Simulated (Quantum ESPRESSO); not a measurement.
# BeS (F-43m): phonons against volume, part 5 of 8

Wanted: mode Grüneisen parameters of BeS and a free-energy fit over volumes.

Experimental results on record:
- heat capacity C_P per formula unit 34.2 J/mol/K and bulk modulus 105 GPa near room temperature (given in “High-Throughput Prediction of Finite-Temperature Properties using the Quasi-Harmonic Approximation”, 2016, arXiv:1603.06924)

Quantum ESPRESSO 7.5; DFT LDA, scalar-relativistic, plane waves, GBRV ultrasoft pseudopotentials.

So far. Step 4 (Self-consistent run): On a basis chosen for the relaxed cell the pressure is -0.011 GPa, small enough for phonons. Step 5 (Zone-centre response): The Born charges sum to zero within 0.0056 e; the rest is removed before use. Acoustic frequencies in this log differ from zero by the error of the sum rule, which ph.x does not impose.

The database entry behind the starting cell differs from later determinations by our own check (0.1 to 0.3 % short, probably kX units), so it need not match the best structure at ambient conditions.

## (6) Forces on a displaced cell

System of this step: BeS. Symmetry: Cm, No. 8, monoclinic system. Conventional cell: a = 11.750 Å, b = 6.784 Å, c = 6.784 Å, α = 90.00°, β = 125.26°, γ = 90.00°. Nearest to Be lie 4 S at 2.08 to 2.09 Å. Be has 4 S at 2.06 to 2.08 Å nearest. Nearest to Be lie 4 S at 2.08 Å. Be has 4 S at 2.08 Å nearest. Nearest to Be lie 4 S at 2.08 Å. Farther neighbours and most contacts between anions are not listed.

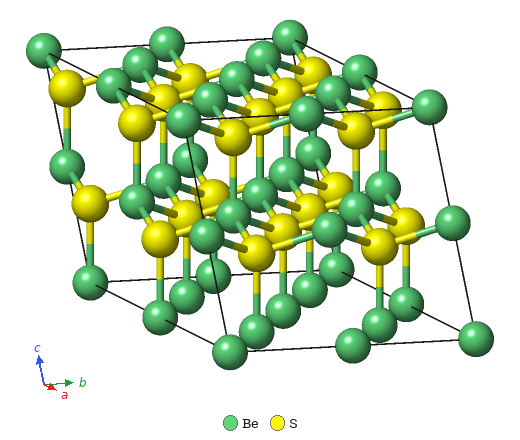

The cell of this step (beryllium green, sulfur yellow). Bonds to atoms that aren't drawn are left out. Some periodic images of atoms are drawn too.

File disp-00002.in:

```
 &control
    calculation='scf',
    prefix='x',
    outdir='./tmp',
    pseudo_dir='./pseudo',
    tprnfor=.true.,
    disk_io='none',
 /
 &system
    ibrav=0,
    nat=16,
    ntyp=2,
    ecutwfc=45.0,
    ecutrho=270.0,
    occupations='fixed',
    nbnd=42,
 /
 &electrons
    conv_thr=1.0d-11,
    mixing_beta=0.7,
    electron_maxstep=100,
 /
ATOMIC_SPECIES
 Be      9.0122  Be.upf
 S      32.0600  S.upf
CELL_PARAMETERS angstrom
     0.000000000    4.796740064    4.796740064
     4.796740064    0.000000000    4.796740064
     4.796740064    4.796740064    0.000000000
ATOMIC_POSITIONS crystal
 Be     0.000000000   0.000000000   0.000000000
 Be     0.500000000   0.000000000   0.000000000
 Be     0.000000000   0.500000000   0.000000000
 Be     0.500000000   0.500000000   0.000000000
 Be     0.000000000   0.000000000   0.500000000
 Be     0.500000000   0.000000000   0.500000000
 Be     0.000000000   0.500000000   0.500000000
 Be     0.500000000   0.500000000   0.500000000
 S      0.127948281   0.125000000   0.125000000
 S      0.625000000   0.125000000   0.125000000
 S      0.125000000   0.625000000   0.125000000
 S      0.625000000   0.625000000   0.125000000
 S      0.125000000   0.125000000   0.625000000
 S      0.625000000   0.125000000   0.625000000
 S      0.125000000   0.625000000   0.625000000
 S      0.625000000   0.625000000   0.625000000
K_POINTS automatic
 3 3 3 0 0 0
```

Started as:

```
> OMP_NUM_THREADS=1 mpirun -n 4 pw.x -nk 4 -in disp-00002.in > disp-00002.out
```

The program printed:

```text
[banner, memory and clock lines left out]
Program PWSCF v.7.5

     Message from routine setup:
     using ibrav=0 with symmetry is DISCOURAGED, use correct ibrav instead

     G-vector sticks info

     bravais-lattice index     =            0
     lattice parameter (alat)  =      12.8192  a.u.
     unit-cell volume          =    1489.5845 (a.u.)^3
     number of atoms/cell      =           16
     number of atomic types    =            2
     number of electrons       =        80.00
     number of Kohn-Sham states=           42
     kinetic-energy cutoff     =      45.0000  Ry
     charge density cutoff     =     270.0000  Ry
     scf convergence threshold =      1.0E-11
     mixing beta               =       0.7000
     number of iterations used =            8  plain     mixing
     Exchange-correlation=  SLA  PZ   NOGX NOGC
                           (   1   1   0   0   0   0   0)

     celldm(1)=  12.819174  celldm(2)=   0.000000  celldm(3)=   0.000000
     celldm(4)=   0.000000  celldm(5)=   0.000000  celldm(6)=   0.000000

     crystal axes: (cart. coord. in units of alat)
               a(1) = (   0.000000   0.707107   0.707107 )
               a(2) = (   0.707107   0.000000   0.707107 )
               a(3) = (   0.707107   0.707107   0.000000 )

     reciprocal axes: (cart. coord. in units 2 pi/alat)
               b(1) = ( -0.707107  0.707107  0.707107 )
               b(2) = (  0.707107 -0.707107  0.707107 )
               b(3) = (  0.707107  0.707107 -0.707107 )

     PseudoPot. # 1 for Be read from file:
     ./pseudo/Be.upf
     Pseudo is Ultrasoft, Zval =  4.0
     Using radial grid of  769 points,  6 beta functions with:
                l(1) =   0
                l(2) =   0
                l(3) =   0
                l(4) =   1
                l(5) =   1
                l(6) =   2
     Q(r) pseudized with 10 coefficients,  rinner =    1.000   1.000   1.000
                                                       1.000   1.000

     PseudoPot. # 2 for S  read from file:
     ./pseudo/S.upf
     Pseudo is Ultrasoft + core correction, Zval =  6.0
     Using radial grid of  907 points,  6 beta functions with:
                l(1) =   0
                l(2) =   0
                l(3) =   1
                l(4) =   1
                l(5) =   2
                l(6) =   2
     Q(r) pseudized with  8 coefficients,  rinner =    1.300   1.300   1.300
                                                       1.300   1.300

     atomic species   valence    mass     pseudopotential
     Be                4.00     9.01220     Be( 1.00)
     S                 6.00    32.06000     S ( 1.00)

      2 Sym. Ops. (no inversion) found

   Cartesian axes

     site n.     atom                  positions (alat units)
         1        Be     tau(   1) = (   0.0000000   0.0000000   0.0000000  )
         2        Be     tau(   2) = (   0.0000000   0.3535534   0.3535534  )
         3        Be     tau(   3) = (   0.3535534   0.0000000   0.3535534  )
         4        Be     tau(   4) = (   0.3535534   0.3535534   0.7071068  )
         5        Be     tau(   5) = (   0.3535534   0.3535534   0.0000000  )
         6        Be     tau(   6) = (   0.3535534   0.7071068   0.3535534  )
         7        Be     tau(   7) = (   0.7071068   0.3535534   0.3535534  )
         8        Be     tau(   8) = (   0.7071068   0.7071068   0.7071068  )
         9        S      tau(   9) = (   0.1767767   0.1788614   0.1788614  )
        10        S      tau(  10) = (   0.1767767   0.5303301   0.5303301  )
        11        S      tau(  11) = (   0.5303301   0.1767767   0.5303301  )
        12        S      tau(  12) = (   0.5303301   0.5303301   0.8838835  )
        13        S      tau(  13) = (   0.5303301   0.5303301   0.1767767  )
        14        S      tau(  14) = (   0.5303301   0.8838835   0.5303301  )
        15        S      tau(  15) = (   0.8838835   0.5303301   0.5303301  )
        16        S      tau(  16) = (   0.8838835   0.8838835   0.8838835  )

     number of k points=    10
                       cart. coord. in units 2pi/alat
        k(    1) = (   0.0000000   0.0000000   0.0000000), wk =   0.0740741
        k(    2) = (   0.2357023   0.2357023  -0.2357023), wk =   0.2962963
        k(    3) = (   0.4714045   0.0000000  -0.0000000), wk =   0.1481481
        k(    4) = (  -0.0000000  -0.4714045   0.4714045), wk =   0.1481481
        k(    5) = (  -0.2357023   0.2357023   0.2357023), wk =   0.1481481
        k(    6) = (   0.2357023   0.2357023   0.2357023), wk =   0.1481481
        k(    7) = (  -0.0000000   0.4714045   0.0000000), wk =   0.2962963
        k(    8) = (  -0.0000000  -0.4714045  -0.4714045), wk =   0.1481481
        k(    9) = (  -0.4714045  -0.0000000  -0.4714045), wk =   0.2962963
        k(   10) = (   0.4714045   0.0000000  -0.4714045), wk =   0.2962963

     Dense  grid:   111547 G-vectors     FFT dimensions: (  72,  72,  72)

     Smooth grid:    60831 G-vectors     FFT dimensions: (  60,  60,  60)

     Initial potential from superposition of free atoms

     starting charge      79.9985, renormalised to      80.0000
     Starting wfcs are   72 randomized atomic wfcs

     per-process dynamical memory:   110.0 Mb

     Self-consistent Calculation

     iteration #  1     ecut=    45.00 Ry     beta= 0.70
     Davidson diagonalization with overlap
     ethr =  1.00E-02,  avg # of iterations =  3.9

     Threshold (ethr) on eigenvalues was too large:
     Diagonalizing with lowered threshold

     Davidson diagonalization with overlap
     ethr =  4.49E-04,  avg # of iterations =  2.4

     total energy              =    -417.95050359 Ry
     estimated scf accuracy    <       0.36836005 Ry

     iteration #  2     ecut=    45.00 Ry     beta= 0.70
     Davidson diagonalization with overlap
     ethr =  4.60E-04,  avg # of iterations =  2.0

     total energy              =    -417.99315673 Ry
     estimated scf accuracy    <       0.01745551 Ry

     iteration #  3     ecut=    45.00 Ry     beta= 0.70
     Davidson diagonalization with overlap
     ethr =  2.18E-05,  avg # of iterations =  5.4

     total energy              =    -417.99731964 Ry
     estimated scf accuracy    <       0.00168817 Ry

     iteration #  4     ecut=    45.00 Ry     beta= 0.70
     Davidson diagonalization with overlap
     ethr =  2.11E-06,  avg # of iterations =  4.8

     total energy              =    -417.99834187 Ry
     estimated scf accuracy    <       0.00081759 Ry

     iteration #  5     ecut=    45.00 Ry     beta= 0.70
     Davidson diagonalization with overlap
     ethr =  1.02E-06,  avg # of iterations =  2.0

     total energy              =    -417.99822500 Ry
     estimated scf accuracy    <       0.00026387 Ry

     iteration #  6     ecut=    45.00 Ry     beta= 0.70
     Davidson diagonalization with overlap
     ethr =  3.30E-07,  avg # of iterations =  5.3

     total energy              =    -417.99823376 Ry
     estimated scf accuracy    <       0.00095905 Ry

     iteration #  7     ecut=    45.00 Ry     beta= 0.70
     Davidson diagonalization with overlap
     ethr =  3.30E-07,  avg # of iterations =  3.1

     total energy              =    -417.99836912 Ry
     estimated scf accuracy    <       0.00001862 Ry

     iteration #  8     ecut=    45.00 Ry     beta= 0.70
     Davidson diagonalization with overlap
     ethr =  2.33E-08,  avg # of iterations =  4.9

     total energy              =    -417.99837811 Ry
     estimated scf accuracy    <       0.00000218 Ry

     iteration #  9     ecut=    45.00 Ry     beta= 0.70
     Davidson diagonalization with overlap
     ethr =  2.72E-09,  avg # of iterations =  6.4

     total energy              =    -417.99838071 Ry
     estimated scf accuracy    <       0.00000274 Ry

     iteration # 10     ecut=    45.00 Ry     beta= 0.70
     Davidson diagonalization with overlap
     ethr =  2.72E-09,  avg # of iterations =  2.0

     total energy              =    -417.99838092 Ry
     estimated scf accuracy    <       0.00000037 Ry

     iteration # 11     ecut=    45.00 Ry     beta= 0.70
     Davidson diagonalization with overlap
     ethr =  4.67E-10,  avg # of iterations =  3.6

     total energy              =    -417.99838087 Ry
     estimated scf accuracy    <       0.00000023 Ry

     iteration # 12     ecut=    45.00 Ry     beta= 0.70
     Davidson diagonalization with overlap
     ethr =  2.89E-10,  avg # of iterations =  4.0

     total energy              =    -417.99838093 Ry
     estimated scf accuracy    <          5.3E-09 Ry

     iteration # 13     ecut=    45.00 Ry     beta= 0.70
     Davidson diagonalization with overlap
     ethr =  6.62E-12,  avg # of iterations =  7.3

     total energy              =    -417.99838094 Ry
     estimated scf accuracy    <          1.6E-09 Ry

     iteration # 14     ecut=    45.00 Ry     beta= 0.70
     Davidson diagonalization with overlap
     ethr =  1.99E-12,  avg # of iterations =  4.5

     total energy              =    -417.99838094 Ry
     estimated scf accuracy    <          1.3E-11 Ry

     iteration # 15     ecut=    45.00 Ry     beta= 0.70
     Davidson diagonalization with overlap
     ethr =  1.00E-13,  avg # of iterations =  5.8

     total energy              =    -417.99838094 Ry
     estimated scf accuracy    <          4.8E-11 Ry

     iteration # 16     ecut=    45.00 Ry     beta= 0.70
     Davidson diagonalization with overlap
     ethr =  1.00E-13,  avg # of iterations =  2.0

     total energy              =    -417.99838094 Ry
     estimated scf accuracy    <          2.1E-11 Ry

     iteration # 17     ecut=    45.00 Ry     beta= 0.70
     Davidson diagonalization with overlap
     ethr =  1.00E-13,  avg # of iterations =  1.0

     End of self-consistent calculation

          k = 0.0000 0.0000 0.0000 (  7631 PWs)   bands (ev):

   -91.4383 -91.4195 -91.4193 -91.4193 -91.4190 -91.4190 -91.4185 -91.3995
    -8.1663  -6.4486  -6.4480  -6.4479  -6.4475  -5.8719  -5.8718  -5.8717
    -0.3356  -0.3325  -0.3325  -0.3293   0.5151   0.5187   0.5221   2.9269
     2.9344   2.9351   2.9351   2.9358   2.9433   4.6128   4.6274   4.6323
     4.6323   4.6324   4.6325   4.6376   4.6520   5.7163   5.7250   5.7342
     8.5472   8.5474

          k = 0.2357 0.2357-0.2357 (  7573 PWs)   bands (ev):

   -91.4383 -91.4195 -91.4193 -91.4193 -91.4190 -91.4190 -91.4185 -91.3995
    -7.8401  -7.0171  -6.3360  -6.3322  -6.3284  -6.0528  -6.0486  -6.0444
     0.1331   0.1384   0.1437   0.8556   0.8618   0.8677   0.9623   2.3307
     2.3403   2.3499   3.2628   3.2681   3.2733   3.4723   3.4814   3.4905
     3.7480   4.0837   4.0892   4.0952   4.8383   4.8534   5.3687   5.3833
     9.5624   9.5644

          k = 0.4714 0.0000-0.0000 (  7592 PWs)   bands (ev):

   -91.4383 -91.4195 -91.4193 -91.4192 -91.4190 -91.4190 -91.4185 -91.3995
    -7.7317  -6.6356  -6.5372  -6.5289  -6.5289  -6.5205  -5.8235  -5.8233
     0.5388   0.5486   0.5486   0.5582   0.9557   0.9557   1.7509   2.1253
     2.1257   2.3223   2.3224   3.1745   3.1894   3.1895   3.2040   3.4294
     3.4299   4.1498   4.5548   4.5636   4.5644   4.5725   4.7280   4.7281
     9.3287  10.5216

          k =-0.0000-0.4714 0.4714 (  7600 PWs)   bands (ev):

   -91.4383 -91.4195 -91.4193 -91.4193 -91.4190 -91.4190 -91.4185 -91.3995
[...]
10.7019  10.7031

          k =-0.2357 0.2357 0.2357 (  7573 PWs)   bands (ev):

[...]
9.5652   9.5667

          k = 0.2357 0.2357 0.2357 (  7573 PWs)   bands (ev):

[...]
9.5613   9.5636

          k =-0.0000 0.4714 0.0000 (  7592 PWs)   bands (ev):

[...]
9.3287  10.5217

          k =-0.0000-0.4714-0.4714 (  7600 PWs)   bands (ev):

[...]
10.7027  10.7043

          k =-0.4714-0.0000-0.4714 (  7600 PWs)   bands (ev):

[...]
0.6308   0.6353   0.9362   1.1527   1.1605   1.4248   1.8853   1.8947
     2.1248   2.1307   2.4760   2.5727   2.5828   3.1811   3.1861   3.6935
     3.7040   3.7385   3.8065   4.1363   4.1513   4.1987   4.2059   5.2428
    10.3583  10.6993

          k = 0.4714 0.0000-0.4714 (  7600 PWs)   bands (ev):

   -91.4383 -91.4195 -91.4193 -91.4193 -91.4190 -91.4190 -91.4185 -91.3995
    -7.3404  -7.0704  -7.0606  -6.4087  -6.4028  -5.9911  -5.9888  -5.9867
     0.6342   0.6384   0.9317   1.1574   1.1653   1.4233   1.8830   1.8926
     2.1180   2.1239   2.4702   2.5743   2.5845   3.1844   3.1897   3.6850
     3.6954   3.7467   3.8042   4.1451   4.1595   4.1928   4.2003   5.2549
    10.7018  10.7076

     highest occupied, lowest unoccupied level (ev):     5.7342    8.5472

!    total energy              =    -417.99838094 Ry
     estimated scf accuracy    <          6.5E-12 Ry

     The total energy is the sum of the following terms:
     one-electron contribution =    -129.71830155 Ry
     hartree contribution      =      62.67714850 Ry
     xc contribution           =    -106.57267760 Ry
     ewald contribution        =    -244.38455030 Ry

     convergence has been achieved in  17 iterations

     Forces acting on atoms (cartesian axes, Ry/au):

     atom    1 type  1   force =     0.00153343    0.00200773    0.00200773
     atom    2 type  1   force =    -0.00173435    0.00217080    0.00217080
     atom    3 type  1   force =    -0.00001602    0.00046409    0.00044942
     atom    4 type  1   force =    -0.00000056   -0.00002760   -0.00002773
     atom    5 type  1   force =    -0.00001602    0.00044942    0.00046409
     atom    6 type  1   force =    -0.00000056   -0.00002773   -0.00002760
     atom    7 type  1   force =    -0.00001825   -0.00000919   -0.00000919
     atom    8 type  1   force =     0.00001902   -0.00000887   -0.00000887
     atom    9 type  2   force =     0.00022161   -0.00681216   -0.00681216
     atom   10 type  2   force =    -0.00000453    0.00111854    0.00111854
     atom   11 type  2   force =     0.00059604   -0.00015920    0.00052811
     atom   12 type  2   force =    -0.00058814    0.00052426   -0.00015782
     atom   13 type  2   force =     0.00059604    0.00052811   -0.00015920
     atom   14 type  2   force =    -0.00058814   -0.00015782    0.00052426
     atom   15 type  2   force =     0.00000038   -0.00006586   -0.00006586
     atom   16 type  2   force =     0.00000005    0.00000548    0.00000548

     Total force =     0.011030     Total SCF correction =     0.000001
     Message from routine punch:
     Nothing written, as per user request (disk_io='none')
```

Run time: 74 s. Hardware: 4 MPI ranks of Arm Neoverse V1, shared host; 4.9 min of CPU time.

Numbers from this step:

```yaml
gap_on_the_k_mesh: 2.813 eV
```

Force by atom:

```
atom  x (eV/Å)  y (eV/Å)  z (eV/Å)   size
 Be1     0.039     0.052     0.052  0.083
 Be2    -0.045     0.056     0.056  0.091
 Be3     0.000     0.012     0.012  0.017
 Be4     0.000    -0.001    -0.001  0.001
 Be5     0.000     0.012     0.012  0.017
 Be6     0.000    -0.001    -0.001  0.001
 Be7     0.000     0.000     0.000  0.001
 Be8     0.000     0.000     0.000  0.001
  S9     0.006    -0.175    -0.175  0.248
 S10     0.000     0.029     0.029  0.041
 S11     0.015    -0.004     0.014  0.021
 S12    -0.015     0.013    -0.004  0.021
 S13     0.015     0.014    -0.004  0.021
 S14    -0.015    -0.004     0.013  0.021
 S15     0.000    -0.002    -0.002  0.002
 S16     0.000     0.000     0.000  0.000
```

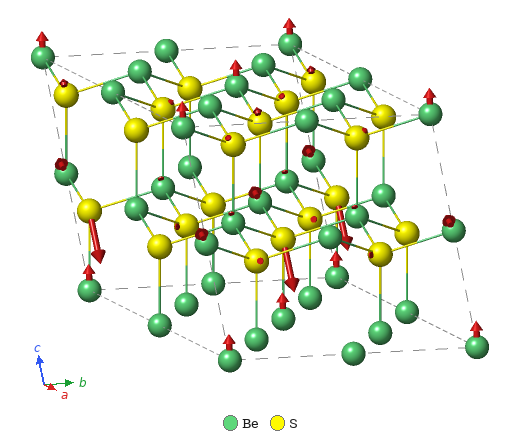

Force as arrows, the longest 0.248 eV/Å. Bonds to atoms that aren't drawn are left out. Some periodic images of atoms are drawn too.

## (7) Forces on a displaced cell

One atom (for the harmonic constants) or a pair of atoms (for the cubic ones) is moved by a few hundredths of an ångström; the forces on all atoms give a column of force constants. The threshold is tight because the forces are small.

disp-00001.in, as its differences from disp-00002.in of step 6:

```diff
@@ -30,3 +30,3 @@
 ATOMIC_POSITIONS crystal
- Be     0.000000000   0.000000000   0.000000000
+ Be     0.002948281   0.000000000   0.000000000
  Be     0.500000000   0.000000000   0.000000000
@@ -38,3 +38,3 @@
  Be     0.500000000   0.500000000   0.500000000
- S      0.127948281   0.125000000   0.125000000
+ S      0.125000000   0.125000000   0.125000000
  S      0.625000000   0.125000000   0.125000000
```

Started as:

```
> OMP_NUM_THREADS=1 mpirun -n 4 pw.x -nk 4 -in disp-00001.in > disp-00001.out
```

The program printed:

```text
[banner, memory and clock lines left out]
Program PWSCF v.7.5

     Message from routine setup:
     using ibrav=0 with symmetry is DISCOURAGED, use correct ibrav instead

     G-vector sticks info

     bravais-lattice index     =            0
     lattice parameter (alat)  =      12.8192  a.u.
     unit-cell volume          =    1489.5845 (a.u.)^3
     number of atoms/cell      =           16
     number of atomic types    =            2
     number of electrons       =        80.00
[...]
atom    1 type  1   force =    -0.00024185   -0.00564356   -0.00564356
     atom    2 type  1   force =     0.00000354    0.00079119    0.00079119
     atom    3 type  1   force =     0.00037908   -0.00054316    0.00041422
[...]
atom   15 type  2   force =    -0.00001896   -0.00000911   -0.00000911
     atom   16 type  2   force =     0.00001849   -0.00000892   -0.00000892

     Total force =     0.009548     Total SCF correction =     0.000001
     Message from routine punch:
     Nothing written, as per user request (disk_io='none')
[key lines of the parts left out:]
!    total energy              =    -417.99841101 Ry
convergence has been achieved in  20 iterations
```

Wall time 83 s (4 MPI ranks); 5.5 min of CPU time.

At this level the gap is 2.80 eV on the k-mesh of the self-consistent run, which can miss the band edges.

(Continued in part 6 of 8.)

[Logs are printed without paths, hosts, clocks, repeated set-up lines and the standing remarks that a program may print on its own settings, such as how far it seeks lower states.]

[Hosts, paths, dates, database ids (printed as entryN), source tags and the programs' standing remarks are cut or masked in the printed files.]

[A step with changed settings may run another functional than the one named; its input shows which.]

[Of the runs on displaced cells, only some may be shown.]
